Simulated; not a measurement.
# S_i (8-fold void) in MgS (Fm-3m), charge +1, part 2 of 2

Wanted: the geometry of S_i (8-fold void) at charge +1 in MgS (Fm-3m), and the states that it brings. We take a cell of 54 host atoms with 1 S put in.

Plane-wave PAW DFT, PBEsol; relaxation and single points of a defect supercell at fixed charge in a uniform background.

So far: Starting point; Geometry, PBEsol.

### Step 2. Geometry, PBEsol (continued)

Level of this step: plane-wave PAW DFT, PBEsol; relaxation of all atoms of a defect supercell at fixed charge in a uniform background.

Step by step:

```
step  energy less that of the first step (eV)  largest force component (eV/Å)
   1                                   0.0000                          2.5922
   2                                  -3.1459                          4.0847
   3                                  -4.8017                          2.6114
   4                                  -5.5327                          1.5774
   5                                  -5.9318                          1.0922
   6                                  -6.1961                          0.8500
   7                                  -6.3491                          0.4523
   8                                  -6.4908                          0.3380
   9                                  -6.5605                          0.1968
  10                                  -6.5880                          0.0569
  11                                  -6.5886                          0.0627
  12                                  -6.5906                          0.0199
```

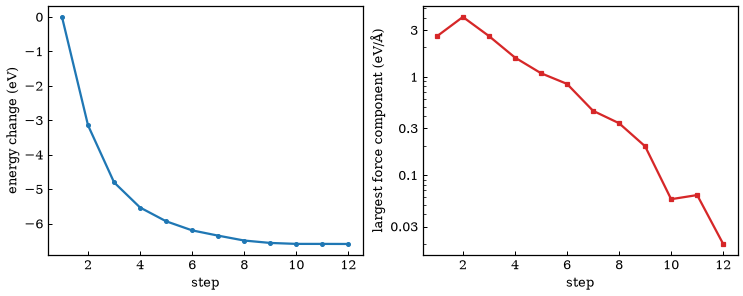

Energy and largest force along the relaxation.

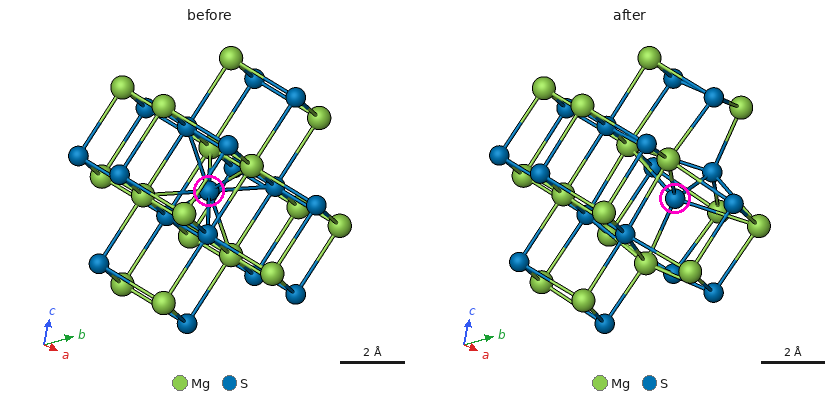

Before and after: the atoms that start within 5 Å of the centre. S55, which moves most, is ringed if it is among them.

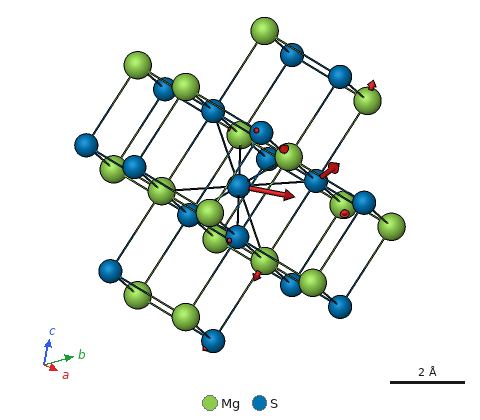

Displacements in the relaxation from the typed sites near the centre, scaled, the mean shift taken out; the longest in the cell stands for 1.49 Å.

The atoms that moved most (Å, from the sites as typed, ahead of the random displacement, the mean shift of all atoms taken out):

| atom | dx | dy | dz | length |
| --- | --- | --- | --- | --- |
| S55 | 0.554 | -0.554 | 1.273 | 1.494 |
| S12 | 0.703 | -0.702 | -0.022 | 0.994 |
| Mg25 | 0.079 | 0.363 | -0.053 | 0.375 |
| Mg29 | -0.363 | -0.078 | 0.002 | 0.371 |
| Mg13 | 0.319 | 0.127 | -0.053 | 0.348 |
| Mg17 | -0.127 | -0.319 | 0.004 | 0.343 |
| S22 | -0.134 | 0.015 | -0.031 | 0.138 |
| S20 | -0.015 | 0.134 | -0.016 | 0.135 |

The largest force component ends at 0.0199 eV/Å, within the tolerance of 0.02 eV/Å. The energy fell by 6.59 eV, counted from the randomly displaced start.

Neighbours of S55 at the end:

```
atom  distance (Å)
 S12         2.042
Mg29         2.359
Mg25         2.360
 S24         2.743
 Mg7         2.846
Mg35         2.847
 S30         3.262
  S6         3.265
 S28         3.290
  S2         3.293
```

### Step 3. Single point on the relaxed structure

The relaxed structure is kept and the sampling changed to a 2×2×2 shifted mesh. This run also reports how far each state near the gap is spread, and the spin density at the nuclei.

The sampling is now a 2×2×2 shifted mesh.

File qp1_M1.point/input.yaml:

```yaml
crystal:
  checkpoint: "../qp1_M1.relax.run"
  host: checkpoint
total_charge: 1
basis:
  ecutwfc: 420
  xc_grid: 2
hamiltonian:
  xc: pbesol
kpoints:
  mp_grid: { grid: [2, 2, 2], shift: [0.5, 0.5, 0.5] }
magnetization:
  spin_polarized: true
  initial_magnetization: 1
  spin_locking: { lock_magnetization: hard }
scf:
  occupations: { method: fermi_dirac, width: 0.01 }
  max_iter: 60
output:
  forces: true
  eigenvalues: true
  charged_corrections:
    epsilon: 5.53
    static_epsilon: 14.81
    defect_position: [0.25, 0.25, 0.916667]
  eigenstates: { localisation: true }
  populations: true
  efg: {}
  band_densities: [{ bands: [v1, v1] }, { bands: [c1, c1] }]
  write_density: true
  write_potential: true
  volumetric_format: npy
checkpoint:
  read: "../qp1_M1.relax.run"
  write: "../qp1_M1.point.run"
  compress: false
  write_wavefunctions: false
  write_every: 100000
```

Started as:

```console
$ dft run input.yaml --threads 4 --pin off --max-ram 7536MiB --backend cpu --events-out ev --progress --plain --runs-dir out
```

Numbers of over 12 decimals in the logs are rounded to 6 here.

Log:

```text
[...]
crystal.checkpoint: the structure is that of <dir>, a `relax` run, at its step 12: its result, under pbesol at a charge of 1 e; 55 atoms read, 0 with a starting moment; crystal.structure_sha256 for this input is
[...]
Crystal: 55 atoms, lattice volume = 939.229 Å³
Basis set: ecut = 420 eV, 18197 PW (Γ), exchange–correlation on 150×150×150 points (8 copies of the dense FFT grid, shifted against one another)
Bands: 274, of which v1, the nominal top of the filled ones, is band 219 counted from 1 (218 counted from 0)
Symmetry: 1 space group operations
[...]
k-points: 4 of 8 (time reversal used)
[...]
Stability of the state it starts from, as read at its close in the collinear treatment: not read negative (Ritz values of 1 − χ₀K, real part plus size of imaginary part, from 1.0 to 1.2, by its mixing steps under no symmetry); [...]
Starting moments: Σ|m| = 1 μB on 55 of 55 sites; this step starts from the density that it was given
[...]
iter 1 solved again at ethr=2.77e-5 eV; its pass at ethr=3.10e-3 eV (dr2=1.21e-1 eV) is discarded
[...]
SCF iter   7: F=-76487.210185 eV  HF=-76487.210185 eV  |F-HF|=1.63e-9  |Δ(HF+E_count)|=   5.61e-8  Δρ=5.31e-7 (↑5.31e-7 ↓5.11e-7)  dr2=8.84e-9  dr2_m=3.47e-10  M=1.000 μB ∫|m|=1.077 μB  ethr=2.29e-11  ⟨swp⟩=18.4  Hψ=17452  notcnv=0
SCF 1 converged in 7 iterations: F = -76487.210185 eV  dr2 = 8.84e-9
[...]
SCF converged after 7 iterations
[...]
Magnetization: 1.0000 μB (219.0000 up, 218.0000 down)
Absolute magnetization: 1.0743 μB (∫|ρ↑−ρ↓|, with the PAW one-centre terms)
[...]
Per-site moments (μB) at R_I (Å): [(0.00184303, 1.062425), (0.024433, 1.052583), (0.00108807, 1.052583), [... 52 left out ...]
Free energy (F): -76487.210185 eV
[...]
Internal energy: -76487.210183 eV  (E = F + TS)
E sigma→0 (E₀):  -76487.210184 eV
Entropy (-TS):   -0.000002 eV (-0.000 meV/atom)
Fermi energy:    7.050640 (↑ 8.398617, ↓ 7.001938) eV
[...]
--- Forces (eV/Å), atoms counted from 1 ---
  atom   1  Mg    -0.04589886    -0.01042218     0.03560098
  atom   2  S     -0.02936254    -0.00418471    -0.01717663
  [... 3 atoms left out ...]
  atom   6  S     -0.00963638    -0.01482399    -0.04101558
  atom   7  Mg    -0.07721182    -0.07427010    -0.01961011
  [... 4 atoms left out ...]
  atom  12  S     -0.47413925     0.47198334    -0.00140240
  [... 6 atoms left out ...]
  atom  19  Mg    -0.04448686    -0.03609136     0.01361882
  [... 4 atoms left out ...]
  atom  24  S      0.01573113    -0.01709574    -0.00313303
  atom  25  Mg    -0.02769089    -0.00333669     0.07999255
  [... 3 atoms left out ...]
  atom  29  Mg    -0.00029209     0.02385832    -0.07663342
  atom  30  S      0.01630379     0.00948583     0.05349911
  [... 24 atoms left out ...]
  atom  55  S      0.47480620    -0.46632972    -0.00524804
  max |Σ_I F_I| component: 7.95e-6 eV/Å
--- PAW observables at the nuclei: V_zz in 10²¹ V/m², potentials from the cell's mean, atoms counted from 1 ---
  [... 2 lines on atoms farther from the defect left out ...]
  atom   2  S  V_zz =    +0.876009   η = 0.5514   by run symmetry: allowed
            electrostatic potential = -1633.598132 V   contact ρ = 19697.206224 e/Å³   contact ρ_s (e/Å³): all electrons +0.068143, valence +0.077043
  [... 6 lines on atoms farther from the defect left out ...]
  atom   6  S  V_zz =    +0.983269   η = 0.8673   by run symmetry: allowed
[...]
atom   7  Mg V_zz =    +0.470792   η = 0.0902   by run symmetry: allowed
[...]
atom  12  S  V_zz =   +16.937414   η = 0.9523   by run symmetry: allowed
[...]
atom  19  Mg V_zz =    +0.097251   η = 0.2120   by run symmetry: allowed
[...]
atom  24  S  V_zz =    +1.080045   η = 0.8759   by run symmetry: allowed
[...]
atom  25  Mg V_zz =    -1.650119   η = 0.0841   by run symmetry: allowed
[...]
atom  29  Mg V_zz =    -1.653624   η = 0.0898   by run symmetry: allowed
[...]
atom  30  S  V_zz =    +0.985684   η = 0.8690   by run symmetry: allowed
[...]
atom  55  S  V_zz =   +16.869222   η = 0.9413   by run symmetry: allowed
[...]
--- Charged-cell corrections in eV (Makov–Payne, q = +1.000 e, ε = 5.530 of the electrons, 14.810 with the ions) ---
[...]
E_corr1          = +0.383983  (monopole, q²α_M/2εL)
  F Makov-Payne    = n/a  (the rows are of the electrons' constant alone; dft place-levels tells what screens the charge)
[...]
--- Band table (eV; the first three rows and the last of 8) ---
[...]
[... further k-points left out ...]
--- Löwdin populations: 55 sites ---
  site symbol       q [e]    m [muB]
     0     Mg      8.5600     0.0007
     1      S      7.2550     0.0314
  [... 3 atoms left out ...]
     5      S      7.2404     0.0531
     6     Mg      8.5497    -0.0017
  [... 4 atoms left out ...]
    11      S      6.4492     0.3235
  [... 6 atoms left out ...]
    18     Mg      8.5591     0.0003
  [... 4 atoms left out ...]
    23      S      7.2072    -0.0018
    24     Mg      8.5521    -0.0013
  [... 3 atoms left out ...]
    28     Mg      8.5521    -0.0013
    29      S      7.2403     0.0531
  [... 24 atoms left out ...]
    54      S      6.4552     0.3164
  spilling = 0.009754 (of n_electrons = 437.000000)
--- Band densities, each state counted as filled ---
  window                                       electrons  max residual (eV)  cut levels
  bands: [v1, v1]                    1.000000 + 1.000000             1.2e-4           0
  bands: [c1, c1]                    1.000000 + 1.000000             2.9e-4           0
```

The job ended after 2.9 min (4 threads of Arm Neoverse V1, shared host; peak memory 5 GiB; 12 min of CPU time).

Under PBEsol at a 2×2×2 shifted mesh the largest force component on this structure is 0.47 eV/Å, so it isn't at rest in these settings.

States next to the filling edge at the first k-point, on the run's own zero (eigenstates.tsv). The participation number counts the atoms that a state is spread over, of 55; bands count from 0.

```csv
spin,band,energy (eV),occupation,participation,largest share on,share
down,212,6.236,1.00,25.8,S42,0.07
down,213,6.243,1.00,26.3,S26,0.06
down,214,6.307,1.00,28.5,S40,0.05
down,215,6.360,1.00,31.0,S40,0.06
down,216,6.565,1.00,31.0,S42,0.05
down,217,6.633,1.00,33.2,S42,0.04
down,218,7.104,0.00,6.3,S12,0.26
down,219,10.183,0.00,32.9,Mg7,0.08
down,220,10.292,0.00,41.4,Mg39,0.06
down,221,10.404,0.00,34.5,Mg21,0.05
down,222,10.466,0.00,40.9,Mg37,0.05
up,213,6.227,1.00,25.4,S36,0.08
up,214,6.289,1.00,29.2,S40,0.05
up,215,6.346,1.00,30.2,S40,0.06
up,216,6.550,1.00,31.9,S42,0.05
up,217,6.617,1.00,32.7,S42,0.04
up,218,6.757,1.00,8.4,S12,0.21
up,219,10.164,0.00,31.0,Mg7,0.09
up,220,10.281,0.00,41.0,Mg39,0.06
up,221,10.399,0.00,34.6,Mg21,0.05
up,222,10.456,0.00,40.4,Mg37,0.05
up,223,10.615,0.00,43.7,Mg11,0.05
```

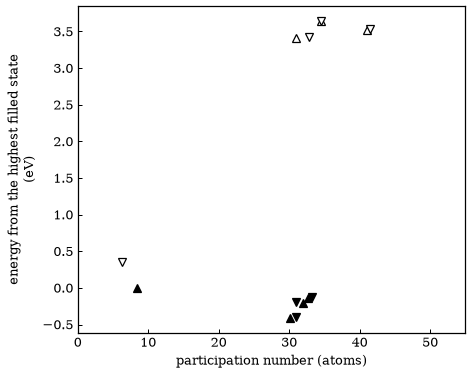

States next to the filling edge at the first k-point: energy against spread. Filled marks are occupied, open marks empty; triangles up and down are the spins.

Under PBEsol at the first k-point of a 2×2×2 shifted mesh, the highest filled state is spin up, spread over 8 of 55 atoms, and the lowest empty one, 0.35 eV above it, is spin down, spread over 6 of 55 atoms.

Valence electrons by atom (Löwdin), nearest atoms first, with the excess over far atoms of the same element, which can also hold differences between inequivalent host sites (the log counts sites from 0):

```csv
atom,distance from the centre (Å),electrons,excess
S55,1.50,6.455,-0.810
S6,2.24,7.240,-0.025
Mg7,2.27,8.550,-0.007
S2,2.28,7.255,-0.010
Mg19,2.29,8.559,0.002
S24,2.34,7.207,-0.058
Mg25,2.49,8.552,-0.005
Mg29,2.51,8.552,-0.005
```

The largest moments in the atoms' spheres: S12 0.16, S55 0.16, S18 0.04, S48 0.04, S6 0.04, S30 0.04 μB.

Isotropic hyperfine couplings from the contact spin densities (Fermi contact term with core polarisation, no dipolar part), the largest:

```csv
atom,isotope,distance from the centre (Å),contact spin density (e/Å³),A (MHz)
S12,33S,3.10,0.191,9.7
S55,33S,1.50,0.186,9.4
S18,33S,5.60,0.126,6.4
S48,33S,4.27,0.125,6.4
S30,33S,4.26,0.123,6.3
S6,33S,2.24,0.123,6.2
S16,33S,5.62,0.0696,3.5
S44,33S,4.29,0.0691,3.5
S28,33S,4.28,0.0688,3.5
S2,33S,2.28,0.0681,3.5
```

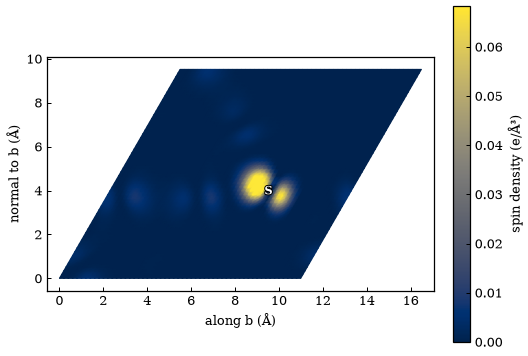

Spin density in the bc plane at fractional x = 0.250, through the centre, with atoms of S within 0.45 Å of it.

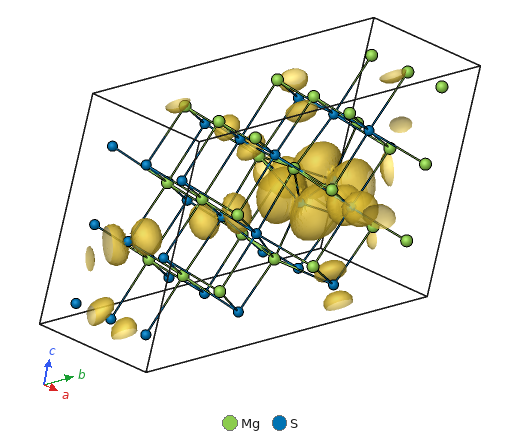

Surface of spin density = 0.0074 e/Å³, which holds about 70 % of the integral of its size. Bonds to atoms that aren't drawn are left out.

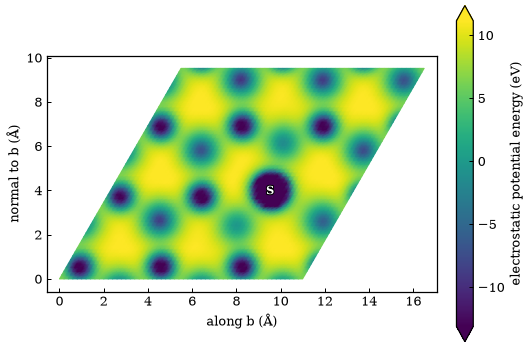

Electrostatic potential energy in the bc plane at fractional x = 0.250, through the centre, with atoms of S within 0.45 Å of it. With pseudopotentials it is smooth inside the atoms' cores, unlike the true potential.

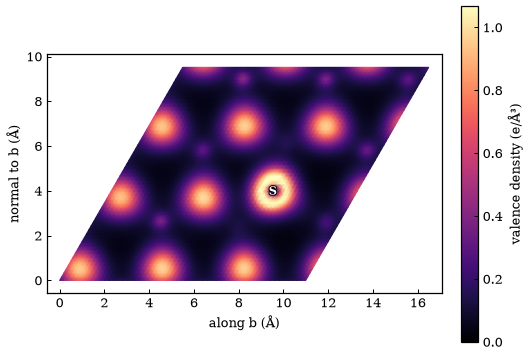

Valence density in the bc plane at fractional x = 0.250, through the centre, with atoms of S within 0.45 Å of it. It is the smooth field of the valence electrons, not physical close to the nuclei.

From the caveats of place-levels on the PBEsol run of this state at a 2×2×2 shifted mesh, each cut to its opening words:

- charge +1 (1 μB): its alignment with the host at atomic sites is doubtful: the mean over the far sites moves by +0.0583 eV from their farther parts to their nearer, more than [...]
- charge +1 (1 μB): its displacements don't fall off away from the defect: farther atoms stand 0.054 Å off the host's places

### Step 4. Outcome

| Quantity | Value |
| --- | --- |
| charge | +1 |
| total moment | 1.00 μB, locked in the input |
| energy gained in the first finished relaxation of this state as set up | 6.59 eV, from the start as set up |
| largest displacement from the places given at the start | 1.49 Å |
| neighbours of S55 | S 2.04, Mg 2.36, Mg 2.36, S 2.74, Mg 2.85, Mg 2.85 Å |
| correction by place-levels, image charge and alignment (PBEsol) | 0.35 eV |
| highest filled state at the first k-point | spin up, spread over 8 of 55 atoms |
| lowest empty state at the first k-point | 0.35 eV above it, spin down, spread over 6 of 55 atoms |
| largest moment in an atom's sphere | 0.16 μB on S12; 1 other comes within a tenth of that |

At charge +1 the cell relaxes by 6.59 eV from its start (a figure that depends in part on that start) in its first finished relaxation; after the last one (PBEsol) atoms stand up to 1.49 Å from the places given at the start; at the first k-point the highest filled state is spread over 8 of 55 atoms and the lowest empty one lies 0.35 eV above it. place-levels (PBEsol) holds charge +1 at 1 μB, and puts (+1/0) at 0.28 eV above the valence top, with a gap of 2.73 eV. The energy fell by 6.591 eV from the randomly displaced start; against the sites as typed, S55 ends farthest off, by 1.49 Å, once the mean shift is taken out. S55 ends 1.50 Å from where it was put, so the defect's name tells the start alone. Against a neutral run at the same places, place-levels reads the difference in charge as narrow (1.47 Å where it is widest against the cell, wide from 1.55 Å); the carrier so read can be that of either run. What this leaves open: PBEsol makes the gap too small and tends to spread out bound carriers; force components of up to 0.47 eV/Å remain in a run at the final settings.

[Logs are printed without paths, hosts, clocks, repeated set-up lines and the standing remarks that a program may print on its own settings, such as how far it seeks lower states.]

[Hosts, paths, dates, database ids (printed as entryN), source tags and the programs' standing remarks are cut or masked in the printed files.]

[A defect's name tells the site on which it was built; relaxed atoms can leave that site.]

[For some hosts the program warned that the k-mesh of the response run may be too coarse for force constants and the static dielectric constant; such warnings are not shown here.]
